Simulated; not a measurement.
# AlPNH (triplet): correlated methods under varied settings

What do other methods and options give for AlPNH (triplet) at this geometry, and how long do they take?

Method: the settings change from run to run; program: unnamed code, Gaussian basis.

25 further runs of the same task are left out: 5 for a known fault of the program, 7 that didn't finish, 13 set aside as unsound or not needed.

**1. The geometry**

The geometry is a PBE0/def2-TZVP stationary point (not a proven minimum).

4 atoms, charge 0, spin multiplicity 3.

Atoms are counted from 1 here; the program's logs count them from 0.

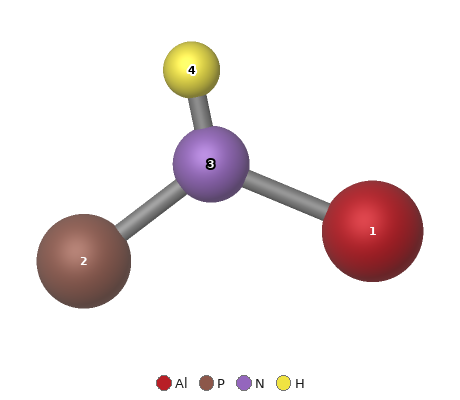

The structure; aluminium red, phosphorus brown, nitrogen purple, hydrogen yellow; atoms are numbered from 1 in the order of the file.

**2. CCSD on ROHF/cc-pVDZ**

Contents of in.yaml:

```yaml
crystal:
  periodic: [false, false, false]
  atoms:
    - {symbol: Al, position_ang: [0.000000, 0.194411, 1.631818]}
    - {symbol: P, position_ang: [0.000000, 0.196128, -1.425444]}
    - {symbol: N, position_ang: [0.000000, -0.686115, 0.014898]}
    - {symbol: H, position_ang: [0.000000, -1.696652, -0.085591]}
basis:
  gaussian: {orbitals: cc-pVDZ}
magnetization: {spin_polarized: false, initial_magnetization: 2}
correlation: {method: ccsd, electrons: outside_noble_gas}
```

Launch:

```console
$ dft run in.yaml --threads 1 --pin off --events-out ev --progress --plain --max-ram 2393MiB
```

Standard output:

```text
Functional definition: HF
  name "HF"
  cite "Fock, Z. Phys. 61, 126 (1930) doi:10.1007/BF01340294"
  parent pbe
  exchange = exact_x
  correlation = 0
554 factors; integrals over basis functions are off by at most 1.4e-3 eV
mean field evaluation 1: about -17349.8434 eV, gradient 2.8e1 eV
mean field evaluation 2: about -17349.8481 eV, gradient 2.8e1 eV
mean field evaluation 4: about -17352.0075 eV, gradient 3.9e0 eV
mean field evaluation 8: about -17352.0811 eV, gradient 6.4e-4 eV
mean field evaluation 16: about -17352.0752 eV, gradient 2.4e-1 eV
mean field evaluation 32: about -17348.4598 eV, gradient 2.8e0 eV
mean field evaluation 64: about -17347.6493 eV, gradient 2.5e-1 eV
mean field evaluation 96: about -17349.3045 eV, gradient 1.3e-1 eV
mean field evaluation 128: about -17349.2043 eV, gradient 6.9e-3 eV
mean field evaluation 160: about -17347.6583 eV, gradient 9.6e-2 eV
mean field -17352.08114572 eV, -637.6772204421 hartree, gradient 2.1e-6 eV, S^2 2.000000; 5 other end points of the search recorded, 0 dependent functions left out
mean field evaluation 192: about -17352.0821 eV, gradient 1.4e0 eV
determinant -17352.08114572 eV, -637.6772204421 hartree, with singles and doubles -17361.08029400 eV, -638.0079330417 hartree
determinant -17349.30425295 eV, -637.5751715151 hartree, with singles and doubles -17357.97910060 eV, -637.8939662863 hartree
determinant -17349.20434366 eV, -637.5714999163 hartree, with singles and doubles -17358.05348806 eV, -637.8966999751 hartree
determinant -17348.72485845 eV, -637.5538791601 hartree, with singles and doubles -17358.21758176 eV, -637.9027303073 hartree
determinant -17348.59359722 eV, -637.5490553988 hartree, with singles and doubles -17358.16069205 eV, -637.9006396490 hartree
11 core orbitals not correlated: weight in the atoms' cores, before any rotation towards them, 1.000 or more for the frozen orbitals, at most 0.000 for the correlated occupied ones
reference -17352.08114572 eV, -637.6772204421 hartree; 8, 6 occupied and 36, 38 virtual orbitals, 554 factors
second order -8.04532243 eV of doubles, -0.08725374 eV of singles
cycle   1  -8.99869035 eV  change    4.6e-4 eV  update   1.6e-3
cycle   2  -8.99914599 eV  change   -4.6e-4 eV  update   1.1e-3
cycle   3  -8.99850585 eV  change    6.4e-4 eV  update   4.9e-4
cycle   4  -8.99879680 eV  change   -2.9e-4 eV  update   2.1e-4
cycle   5  -8.99910472 eV  change   -3.1e-4 eV  update   9.4e-5
cycle   6  -8.99912627 eV  change   -2.2e-5 eV  update   5.2e-5
cycle   7  -8.99904048 eV  change    8.6e-5 eV  update   2.5e-5
cycle   8  -8.99903808 eV  change    2.4e-6 eV  update   7.9e-6
Total energy: -17361.08018380 eV, -638.0079289918 hartree
```

It took 6 s on 1 thread of Arm Neoverse V1, shared host.

From the report: correlation -8.9990 eV; T1 0.024; largest double amplitude 0.10.

**3. BCCD(T)/6-31G***

in.yaml: that of step 2 with these lines changed.

```diff
@@ -8,4 +8,6 @@
 basis:
-  gaussian: {orbitals: cc-pVDZ}
+  gaussian: {orbitals: "6-31G*"}
 magnetization: {spin_polarized: false, initial_magnetization: 2}
-correlation: {method: ccsd, electrons: outside_noble_gas}
+hamiltonian: {xc: {name: PBE}}
+correlation: {method: bccd_t, electrons: outside_noble_gas}
+scf: {lower_state_search: light}
```

The command is unchanged.

Standard output:

```text
Functional definition: PBE
  name "PBE"
  cite "Perdew, Burke & Ernzerhof, Phys. Rev. Lett. 77, 3865 (1996) doi:10.1103/PhysRevLett.77.3865"
  parent pbe
  parameter kappa = 0.804
  parameter beta = 0.06672455060314922
  exchange = pbe_x(kappa = kappa, mu = beta*pi^2/3)
  correlation = pbe_c(beta = beta)
500 factors; integrals over basis functions are off by at most 8.0e-4 eV
mean field evaluation 1: about -17370.9947 eV, gradient 6.5e1 eV
mean field evaluation 2: about -17370.9937 eV, gradient 6.5e1 eV
mean field evaluation 4: about -17377.2436 eV, gradient 2.6e1 eV
mean field evaluation 8: about -17379.9072 eV, gradient 1.8e0 eV
mean field evaluation 16: about -17379.9217 eV, gradient 5.3e-4 eV
mean field evaluation 32: about -17377.7030 eV, gradient 1.9e0 eV
mean field evaluation 64: about -17358.9337 eV, gradient 2.0e1 eV
mean field -17379.92172277 eV, -638.7003427778 hartree, gradient 2.8e-6 eV, S^2 2.000000; 3 other end points of the search recorded, 0 dependent functions left out
mean field evaluation 96: about -17351.2916 eV, gradient 7.7e-2 eV
11 core orbitals not correlated: weight in the atoms' cores, before any rotation towards them, 1.000 or more for the frozen orbitals, at most 0.000 for the correlated occupied ones
reference -17350.33720548 eV, -637.6131318205 hartree; 8, 6 occupied and 36, 38 virtual orbitals, 500 factors
second order -8.36362723 eV of doubles, -0.47689550 eV of singles
cycle   1  -8.83642313 eV  change    2.6e-3 eV  update   1.0e-1
cycle   2  -9.12438384 eV  change   -2.9e-1 eV  update   4.5e-2
cycle   3  -9.24769214 eV  change   -1.2e-1 eV  update   1.8e-2
cycle   4  -9.25470713 eV  change   -7.0e-3 eV  update   8.5e-3
cycle   5  -9.25299514 eV  change    1.7e-3 eV  update   3.9e-3
cycle   6  -9.25242013 eV  change    5.8e-4 eV  update   1.7e-3
cycle   7  -9.25223071 eV  change    1.9e-4 eV  update   7.4e-4
cycle   8  -9.25234409 eV  change   -1.1e-4 eV  update   3.0e-4
cycle   9  -9.25238697 eV  change   -4.3e-5 eV  update   1.6e-4
cycle  10  -9.25234432 eV  change    4.3e-5 eV  update   8.7e-5
cycle  11  -9.25237946 eV  change   -3.5e-5 eV  update   4.2e-5
cycle  12  -9.25236629 eV  change    1.3e-5 eV  update   1.9e-5
cycle  13  -9.25237678 eV  change   -1.0e-5 eV  update   1.0e-5
perturbative correction -0.28960921 eV, -0.0106429420 hartree
Total energy: -17359.87919147 eV, -637.9637933377 hartree
```

It took 7.5 s on 1 thread of Arm Neoverse V1, shared host.

From the report: correlation -9.5420 eV; largest double amplitude 0.10.

**4. NEVPT4(SD)(2,3)/6-31G**

in.yaml: that of step 3 with these lines changed.

```diff
@@ -8,6 +8,4 @@
 basis:
-  gaussian: {orbitals: "6-31G*"}
+  gaussian: {orbitals: 6-31G, fitting: {mean_field: def2-universal-jkfit}, point_charges: [{charge: -0.50, position_ang: [3.946, 0.799, 0.272]}]}
 magnetization: {spin_polarized: false, initial_magnetization: 2}
-hamiltonian: {xc: {name: PBE}}
-correlation: {method: bccd_t, electrons: outside_noble_gas}
-scf: {lower_state_search: light}
+correlation: {method: fic_nevpt4_sd, electrons: valence, active_space: {window: {electrons: 2, orbitals: 3}}}
```

Launched as before.

Standard output:

```text
Functional definition: HF
  name "HF"
  cite "Fock, Z. Phys. 61, 126 (1930) doi:10.1007/BF01340294"
  parent pbe
  exchange = exact_x
  correlation = 0
351 factors; integrals over basis functions are off by at most 2.2e-2 eV
mean field evaluation 1: about -17347.8997 eV, gradient 2.7e1 eV
mean field evaluation 2: about -17348.8413 eV, gradient 1.9e1 eV
mean field evaluation 4: about -17349.9084 eV, gradient 5.6e-1 eV
mean field evaluation 8: about -17346.1191 eV, gradient 6.1e0 eV
mean field -17349.91340350 eV, -637.5975573848 hartree, gradient 1.0e-6 eV, S^2 2.000000; 1 other end points of the search recorded, 0 dependent functions left out
reference -17349.91340350 eV, -637.5975573848 hartree; 19, 17 occupied and 18, 20 virtual orbitals, 351 factors
state -17349.91340350 eV, -637.5975573848 hartree
state -17349.91340350 eV, -637.5975573848 hartree; corrected -17355.06573581 eV, -637.7869021051 hartree
WARN: 1 active orbitals are nearly empty or full. The corrections depend on them more than the energy does, and are more stable in an active space without them
Total energy: -17355.06573581 eV, -637.7869021051 hartree
```

It took 0.72 s on 1 thread of Arm Neoverse V1, shared host.

From the report: 9 determinants; active occupations 1.00, 1.00, 0.00. The report marks this result as in doubt.

**5. CCSD(T) on UHF/cc-pVDZ**

Contents of in.yaml:

```yaml
crystal:
  periodic: [false, false, false]
  atoms:
    - {symbol: Al, position_ang: [0.000000, 0.194411, 1.631818]}
    - {symbol: P, position_ang: [0.000000, 0.196128, -1.425444]}
    - {symbol: N, position_ang: [0.000000, -0.686115, 0.014898]}
    - {symbol: H, position_ang: [0.000000, -1.696652, -0.085591]}
basis:
  gaussian: {orbitals: cc-pVDZ}
magnetization: {spin_polarized: true, initial_magnetization: 2}
correlation: {method: ccsd_t, electrons: valence}
scf: {lower_state_search: off}
```

Same command.

Standard output:

```text
Functional definition: HF
  name "HF"
  cite "Fock, Z. Phys. 61, 126 (1930) doi:10.1007/BF01340294"
  parent pbe
  exchange = exact_x
  correlation = 0
these checks for a lower state are left out or cut short: stability, starts, cluster_reference, orbital_swaps, neighbouring_geometries, increment
554 factors; integrals over basis functions are off by at most 1.4e-3 eV
mean field evaluation 1: about -17349.9055 eV, gradient 2.1e1 eV
mean field evaluation 2: about -17349.9102 eV, gradient 2.1e1 eV
mean field evaluation 4: about -17352.1499 eV, gradient 2.5e0 eV
mean field evaluation 8: about -17352.2493 eV, gradient 1.7e-1 eV
mean field evaluation 16: about -17352.2526 eV, gradient 1.5e-6 eV
mean field -17352.25264905 eV, -637.6835230735 hartree, gradient 1.5e-6 eV, S^2 2.059475; 0 other end points of the search recorded, 0 dependent functions left out
11 core orbitals not correlated: weight in the atoms' cores, before any rotation towards them, 1.000 or more for the frozen orbitals, at most 0.000 for the correlated occupied ones
reference -17352.25264905 eV, -637.6835230735 hartree; 8, 6 occupied and 36, 38 virtual orbitals, 554 factors
second order -7.89612048 eV of doubles, -0.00000000 eV of singles
cycle   1  -8.35386737 eV  change   -4.6e-1 eV  update   1.0e-1
cycle   2  -8.71741217 eV  change   -3.6e-1 eV  update   4.1e-2
cycle   3  -8.82345008 eV  change   -1.1e-1 eV  update   2.5e-2
cycle   4  -8.82277003 eV  change    6.8e-4 eV  update   1.2e-2
cycle   5  -8.82879458 eV  change   -6.0e-3 eV  update   6.2e-3
cycle   6  -8.83062508 eV  change   -1.8e-3 eV  update   2.8e-3
cycle   7  -8.83045169 eV  change    1.7e-4 eV  update   1.0e-3
cycle   8  -8.83100785 eV  change   -5.6e-4 eV  update   4.5e-4
cycle   9  -8.83105038 eV  change   -4.3e-5 eV  update   2.1e-4
cycle  10  -8.83098654 eV  change    6.4e-5 eV  update   8.2e-5
cycle  11  -8.83100267 eV  change   -1.6e-5 eV  update   3.6e-5
cycle  12  -8.83099455 eV  change    8.1e-6 eV  update   1.7e-5
perturbative correction -0.28807815 eV, -0.0105866767 hartree
Total energy: -17361.37172176 eV, -638.0186428141 hartree
Checks for a lower state left out: stability, starts, cluster_reference, orbital_swaps, neighbouring_geometries, increment
```

It took 1.7 s on 1 thread of Arm Neoverse V1, shared host.

From the report: ⟨S²⟩ of the determinant 2.059 (pure triplet: 2.00); correlation -9.1191 eV; T1 0.029; largest double amplitude 0.10.

**6. BCCD on ROHF/def2-SVP**

in.yaml: that of step 5 with these lines changed.

```diff
@@ -8,5 +8,5 @@
 basis:
-  gaussian: {orbitals: cc-pVDZ}
-magnetization: {spin_polarized: true, initial_magnetization: 2}
-correlation: {method: ccsd_t, electrons: valence}
-scf: {lower_state_search: off}
+  gaussian: {orbitals: def2-SVP}
+magnetization: {spin_polarized: false, initial_magnetization: 2}
+correlation: {method: bccd, electrons: outside_noble_gas}
+output: {forces: true}
```

Launched as before.

Standard output:

```text
Functional definition: HF
  name "HF"
  cite "Fock, Z. Phys. 61, 126 (1930) doi:10.1007/BF01340294"
  parent pbe
  exchange = exact_x
  correlation = 0
511 factors; integrals over basis functions are off by at most 8.0e-4 eV
mean field evaluation 1: about -17343.5856 eV, gradient 2.8e1 eV
mean field evaluation 2: about -17343.5894 eV, gradient 2.8e1 eV
mean field evaluation 4: about -17345.7124 eV, gradient 3.8e0 eV
mean field evaluation 8: about -17345.7798 eV, gradient 4.7e-4 eV
mean field evaluation 16: about -17345.7742 eV, gradient 2.2e-1 eV
mean field evaluation 32: about -17342.1432 eV, gradient 2.6e0 eV
mean field evaluation 64: about -17342.3212 eV, gradient 4.0e-2 eV
mean field evaluation 96: about -17341.8339 eV, gradient 1.9e-3 eV
mean field evaluation 128: about -17342.2617 eV, gradient 6.1e-4 eV
mean field evaluation 160: about -17341.8339 eV, gradient 1.9e-3 eV
mean field -17345.77977146 eV, -637.4456492095 hartree, gradient 1.9e-6 eV, S^2 2.000000; 4 other end points of the search recorded, 0 dependent functions left out
mean field evaluation 192: about -17343.6444 eV, gradient 2.0e1 eV
mean field evaluation 224: about -17345.9107 eV, gradient 4.3e-1 eV
determinant -17345.77977146 eV, -637.4456492095 hartree, with singles and doubles -17354.63155226 eV, -637.7709461537 hartree
determinant -17342.95952304 eV, -637.3420069916 hartree, with singles and doubles -17351.49717183 eV, -637.6557597976 hartree
determinant -17342.83669755 eV, -637.3374932382 hartree, with singles and doubles -17351.55775809 eV, -637.6579863014 hartree
determinant -17342.32122870 eV, -637.3185501071 hartree, with singles and doubles -17351.61734032 eV, -637.6601759080 hartree
11 core orbitals not correlated: weight in the atoms' cores, before any rotation towards them, 1.000 or more for the frozen orbitals, at most 0.000 for the correlated occupied ones
reference -17345.77977146 eV, -637.4456492095 hartree; 8, 6 occupied and 36, 38 virtual orbitals, 511 factors
second order -7.91032334 eV of doubles, -0.08573953 eV of singles
cycle   1  -8.83258885 eV  change    1.9e-2 eV  update   8.1e-3
cycle   2  -8.83635233 eV  change   -3.8e-3 eV  update   3.1e-3
cycle   3  -8.83481181 eV  change    1.5e-3 eV  update   1.3e-3
cycle   4  -8.83323498 eV  change    1.6e-3 eV  update   7.3e-4
cycle   5  -8.83347279 eV  change   -2.4e-4 eV  update   4.0e-4
cycle   6  -8.83357886 eV  change   -1.1e-4 eV  update   2.0e-4
cycle   7  -8.83359622 eV  change   -1.7e-5 eV  update   9.8e-5
cycle   8  -8.83360995 eV  change   -1.4e-5 eV  update   4.8e-5
cycle   9  -8.83360240 eV  change    7.6e-6 eV  update   2.1e-5
cycle  10  -8.83359928 eV  change    3.1e-6 eV  update   7.6e-6
cycle  11  -8.83360028 eV  change   -1.0e-6 eV  update   3.2e-6
cycle  12  -8.83359948 eV  change    8.1e-7 eV  update   1.3e-6
the calculation of the forces begins
Total energy: -17354.61337094 eV, -637.7702780025 hartree
Atom 0 at     0.000000     0.194411     1.631818 Å, force    -0.000000    -0.061817     0.098801 eV/Å
Atom 1 at     0.000000     0.196128    -1.425444 Å, force     0.000000     0.406314    -0.855279 eV/Å
Atom 2 at     0.000000    -0.686115     0.014898 Å, force    -0.000000    -0.050683     0.768263 eV/Å
Atom 3 at     0.000000    -1.696652    -0.085591 Å, force    -0.000000    -0.293814    -0.011785 eV/Å
Dipole moment:    -0.000000    -0.308019     0.112921 e Å
```

Run time: 9.5 s. Hardware: 1 thread of Arm Neoverse V1, shared host.

From the report: correlation -8.8336 eV; largest double amplitude 0.11.

**7. CCSDT on UHF/6-31G**

in.yaml: that of step 6 with these lines changed.

```diff
@@ -8,5 +8,5 @@
 basis:
-  gaussian: {orbitals: def2-SVP}
-magnetization: {spin_polarized: false, initial_magnetization: 2}
-correlation: {method: bccd, electrons: outside_noble_gas}
-output: {forces: true}
+  gaussian: {orbitals: 6-31G}
+magnetization: {spin_polarized: true, initial_magnetization: 2}
+correlation: {method: ccsdt, electrons: outside_noble_gas}
+scf: {lower_state_search: off}
```

Launched as before.

Standard output:

```text
Functional definition: HF
  name "HF"
  cite "Fock, Z. Phys. 61, 126 (1930) doi:10.1007/BF01340294"
  parent pbe
  exchange = exact_x
  correlation = 0
these checks for a lower state are left out or cut short: stability, starts, cluster_reference, orbital_swaps, neighbouring_geometries, increment
802 factors; integrals over basis functions are off by at most 1.6e-7 eV
mean field evaluation 1: about -17347.8952 eV, gradient 1.9e1 eV
mean field evaluation 2: about -17347.9018 eV, gradient 1.9e1 eV
mean field evaluation 4: about -17349.8786 eV, gradient 2.1e0 eV
mean field evaluation 8: about -17349.9563 eV, gradient 1.6e-1 eV
mean field -17349.95778582 eV, -637.5991884051 hartree, gradient 1.6e-6 eV, S^2 2.022079; 0 other end points of the search recorded, 0 dependent functions left out
11 core orbitals not correlated: weight in the atoms' cores, before any rotation towards them, 1.000 or more for the frozen orbitals, at most 0.000 for the correlated occupied ones
reference -17349.95778582 eV, -637.5991884051 hartree; 8, 6 occupied and 18, 20 virtual orbitals, 802 factors
second order -4.54031113 eV of doubles, -0.00000000 eV of singles
cycle   1  -4.77844715 eV  change   -2.4e-1 eV  update   1.0e-1
cycle   2  -5.11909333 eV  change   -3.4e-1 eV  update   4.6e-2
cycle   3  -5.29679426 eV  change   -1.8e-1 eV  update   2.9e-2
cycle   4  -5.29176295 eV  change    5.0e-3 eV  update   1.0e-2
cycle   5  -5.29255394 eV  change   -7.9e-4 eV  update   6.4e-3
cycle   6  -5.29657228 eV  change   -4.0e-3 eV  update   2.7e-3
cycle   7  -5.29667718 eV  change   -1.0e-4 eV  update   1.4e-3
cycle   8  -5.29660935 eV  change    6.8e-5 eV  update   7.7e-4
cycle   9  -5.29668617 eV  change   -7.7e-5 eV  update   4.7e-4
cycle  10  -5.29667009 eV  change    1.6e-5 eV  update   3.2e-4
cycle  11  -5.29670108 eV  change   -3.1e-5 eV  update   2.1e-4
cycle  12  -5.29668903 eV  change    1.2e-5 eV  update   1.3e-4
cycle  13  -5.29675391 eV  change   -6.5e-5 eV  update   8.1e-5
cycle  14  -5.29680569 eV  change   -5.2e-5 eV  update   3.8e-5
cycle  15  -5.29680308 eV  change    2.6e-6 eV  update   2.2e-5
cycle  16  -5.29680235 eV  change    7.2e-7 eV  update   1.2e-5
cycle  17  -5.29679415 eV  change    8.2e-6 eV  update   6.2e-6
cycle  18  -5.29679101 eV  change    3.1e-6 eV  update   3.8e-6
cycle  19  -5.29679335 eV  change   -2.3e-6 eV  update   2.2e-6
cycle  20  -5.29679452 eV  change   -1.2e-6 eV  update   1.4e-6
Total energy: -17355.25458034 eV, -637.7938420134 hartree
Checks for a lower state left out: stability, starts, cluster_reference, orbital_swaps, neighbouring_geometries, increment
```

It took 4.9 s on 1 thread of Arm Neoverse V1, shared host.

From the report: ⟨S²⟩ of the determinant 2.022 (pure triplet: 2.00); correlation -5.2968 eV; T1 0.024; largest double amplitude 0.10.

**8. BCCD(T) on UHF/6-31G***

in.yaml: that of step 7 with these lines changed.

```diff
@@ -8,5 +8,5 @@
 basis:
-  gaussian: {orbitals: 6-31G}
+  gaussian: {orbitals: "6-31G*"}
 magnetization: {spin_polarized: true, initial_magnetization: 2}
-correlation: {method: ccsdt, electrons: outside_noble_gas}
+correlation: {method: bccd_t, electrons: valence}
 scf: {lower_state_search: off}
```

Launched as before.

Standard output:

```text
Functional definition: HF
  name "HF"
  cite "Fock, Z. Phys. 61, 126 (1930) doi:10.1007/BF01340294"
  parent pbe
  exchange = exact_x
  correlation = 0
these checks for a lower state are left out or cut short: stability, starts, cluster_reference, orbital_swaps, neighbouring_geometries, increment
500 factors; integrals over basis functions are off by at most 8.0e-4 eV
mean field evaluation 1: about -17348.8858 eV, gradient 2.1e1 eV
mean field evaluation 2: about -17348.9264 eV, gradient 2.1e1 eV
mean field evaluation 4: about -17351.1875 eV, gradient 2.6e0 eV
mean field evaluation 8: about -17351.2914 eV, gradient 1.7e-1 eV
mean field evaluation 16: about -17351.2942 eV, gradient 1.4e-4 eV
mean field -17351.29421006 eV, -637.6483010899 hartree, gradient 3.1e-6 eV, S^2 2.049308; 0 other end points of the search recorded, 0 dependent functions left out
11 core orbitals not correlated: weight in the atoms' cores, before any rotation towards them, 1.000 or more for the frozen orbitals, at most 0.000 for the correlated occupied ones
reference -17351.29421006 eV, -637.6483010899 hartree; 8, 6 occupied and 36, 38 virtual orbitals, 500 factors
second order -7.61731449 eV of doubles, -0.00000000 eV of singles
cycle   1  -8.07850725 eV  change   -4.6e-1 eV  update   9.8e-2
cycle   2  -8.41627317 eV  change   -3.4e-1 eV  update   4.0e-2
cycle   3  -8.50030297 eV  change   -8.4e-2 eV  update   2.5e-2
cycle   4  -8.48874475 eV  change    1.2e-2 eV  update   1.2e-2
cycle   5  -8.48644474 eV  change    2.3e-3 eV  update   7.8e-3
cycle   6  -8.48716923 eV  change   -7.2e-4 eV  update   3.9e-3
cycle   7  -8.48673377 eV  change    4.4e-4 eV  update   1.6e-3
cycle   8  -8.48740977 eV  change   -6.8e-4 eV  update   8.0e-4
cycle   9  -8.48776878 eV  change   -3.6e-4 eV  update   3.4e-4
cycle  10  -8.48763561 eV  change    1.3e-4 eV  update   1.5e-4
cycle  11  -8.48771665 eV  change   -8.1e-5 eV  update   6.6e-5
cycle  12  -8.48769660 eV  change    2.0e-5 eV  update   3.5e-5
cycle  13  -8.48772051 eV  change   -2.4e-5 eV  update   1.7e-5
cycle  14  -8.48771746 eV  change    3.0e-6 eV  update   9.1e-6
perturbative correction -0.28887774 eV, -0.0106160610 hartree
Total energy: -17360.07080525 eV, -637.9708350144 hartree
Checks for a lower state left out: stability, starts, cluster_reference, orbital_swaps, neighbouring_geometries, increment
```

Run time: 2.1 s. Hardware: 1 thread of Arm Neoverse V1, shared host.

From the report: ⟨S²⟩ of the determinant 2.049 (pure triplet: 2.00); correlation -8.7766 eV; largest double amplitude 0.10.

[end of part 1 of 2]
